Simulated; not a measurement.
# Second-order quadrupolar lines: ³³S in Na₂SO₄

Thenardite (Na₂SO₄), orthorhombic, space group Fddd (No. 70). The field gradients at the nuclei come from a PBEsol calculation by the program. ³³S has spin 3/2. Drawn is its central transition under fast spinning, to second order in the quadrupolar coupling, with 0.25 ppm of broadening; dotted lines mark the isotropic shift.

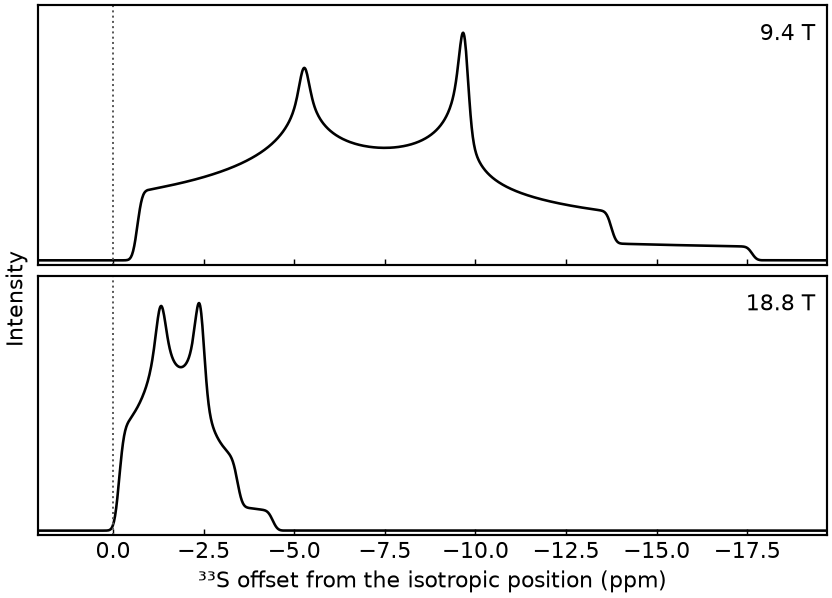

```
site        neighbours  atoms in the computed cell  C_Q (MHz)     η
   S  four O at 1.50 Å                           2       0.51  0.47
```

One site gives one such line: its steps and horns come from crystallites in all orientations, not from several sites. The second-order effect pulls the line to the right of its isotropic position, the centre of gravity of S by 7.3 ppm at 9.4 T and by 1.8 ppm at 18.8 T. In ppm it falls with the square of the field, so the width shrinks by the same factor, 4.0.

The run (SCF and fields at the nuclei, PBEsol, Na2SO4, 14 atoms, k-mesh 4×4×4, cutoff 420 eV) took 2.9 s on 4 threads of Arm Neoverse V1, shared host.
